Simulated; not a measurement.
**AsH+ (doublet): trial inputs and their diagnosis at distance As1–H2 = 2.426 Å**

1 input is run for AsH+ (doublet) as typed; the log has to tell whether the result can be used and what must change.

Program: an electronic-structure code, Gaussian basis. Level of theory: the settings change from run to run. These are calculated values, not measurements.

16 further runs of the same task are left out: 13 that didn't finish, 3 set aside as unsound or not needed.

## Step 1: What is computed

The geometry derives from a PBE0/def2-TZVP stationary point (not a proven minimum). One bond is set to the value named and the two fragments are kept rigid. No spin-orbit coupling is included. The filled d shell of As may be among the frozen orbitals whatever the setting's name suggests; the logs give the count.

2 atoms, charge 1, spin multiplicity 2.

Atoms are counted from 1 here; the program's logs count them from 0.

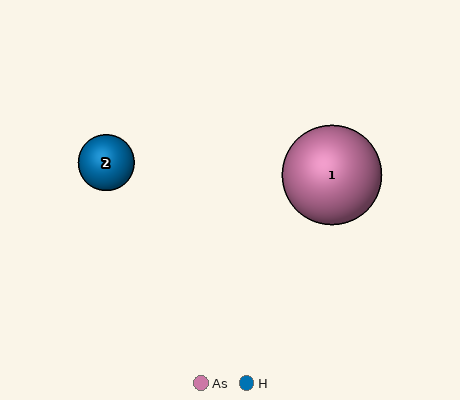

The structure; arsenic pink, hydrogen blue; atoms are numbered from 1 in the order of the file.

## Step 2: Input 1

File in.yaml:

```yaml
crystal:
  periodic: [false, false, false]
  atoms:
    - {symbol: As, position_ang: [0.050000, 0.000000, 2.726000]}
    - {symbol: H, position_ang: [0.000000, 0.000000, 2.426000]}
basis:
  gaussian: {orbitals: def2-SVP}
total_charge: 1
magnetization: {spin_polarized: true, initial_magnetization: 1}
correlation: {method: ccsd, electrons: valence}
```

Command:

```console
$ dft run in.yaml --threads 1 --pin off --events-out ev --progress --plain --max-ram 2393MiB
```

The program printed (excerpt; [...] marks lines left out):

```text
Functional definition: HF
  name "HF"
  cite "Fock, Z. Phys. 61, 126 (1930) doi:10.1007/BF01340294"
  parent pbe
[...]
364 factors; integrals over basis functions are off by at most 6.9e-5 eV
[...]
mean field -60507.64844734 eV, -2223.6150668827 hartree, gradient 1.7e-6 eV, S^2 1.686227; 19 other end points of the search recorded, 0 dependent functions left out
determinant -60507.64844734 eV, -2223.6150668827 hartree, with singles and doubles -60512.51866378 eV, -2223.7940440358 hartree
determinant -60507.45795698 eV, -2223.6080664910 hartree, with singles and doubles -60512.55057197 eV, -2223.7952166401 hartree
determinant -60507.43750335 eV, -2223.6073148339 hartree, with singles and doubles -60512.51995681 eV, -2223.7940915537 hartree
determinant -60505.81581639 eV, -2223.5477189375 hartree, with singles and doubles -60511.08785754 eV, -2223.7414628761 hartree
determinant -60507.64844734 eV, -2223.6150668827 hartree, with singles and doubles -60512.60159306 eV, -2223.7970916305 hartree
determinant -60507.45795698 eV, -2223.6080664910 hartree, with singles and doubles -60512.54112949 eV, -2223.7948696351 hartree
determinant -60507.43750335 eV, -2223.6073148339 hartree, with singles and doubles -60512.51405591 eV, -2223.7938746996 hartree
determinant -60505.81581639 eV, -2223.5477189375 hartree, with singles and doubles -60511.09254944 eV, -2223.7416353004 hartree
determinant -60506.75424989 eV, -2223.5822057324 hartree, with singles and doubles -60511.88950595 eV, -2223.7709229119 hartree
determinant -60504.65643422 eV, -2223.5051124284 hartree, with singles and doubles -60509.41727327 eV, -2223.6800700366 hartree
9 core orbitals not correlated: weight in the atoms' cores, before any rotation towards them, 0.976 or more for the frozen orbitals, at most 0.033 for the correlated occupied ones
reference -60507.64844734 eV, -2223.6150668827 hartree; 8, 7 occupied and 20, 21 virtual orbitals, 364 factors
second order -4.36331980 eV of doubles, -0.00000000 eV of singles
cycle   1  -4.95314316 eV  change    2.6e-6 eV  update   6.7e-6
WARN: the results are in doubt because among natural orbitals full CI differs from the method by +0.710 eV
Total energy: -60512.60159050 eV, -2223.7970915363 hartree
In doubt: among natural orbitals full CI differs from the method by +0.710 eV
```

Run time: 4.9 s. Hardware: 1 thread of Arm Neoverse V2, shared host.

Diagnosis: The run converged, which proves nothing about the input. One atom lies on top of another. The shortest distance is 0.30 Å, against 2.43 Å in the geometry of step 1. Its energy belongs to another geometry. Fix: restore its position.

## Step 3: Summary

| input | level | ended | cause | time |
| --- | --- | --- | --- | --- |
| 1 | CCSD on UHF/def2-SVP | converged | one atom lies on top of another | 4.9 s |

1 converged. The input that converges on a wrong geometry or spin is the dangerous one: no error points at it, so geometry and ⟨S²⟩ have to be checked.
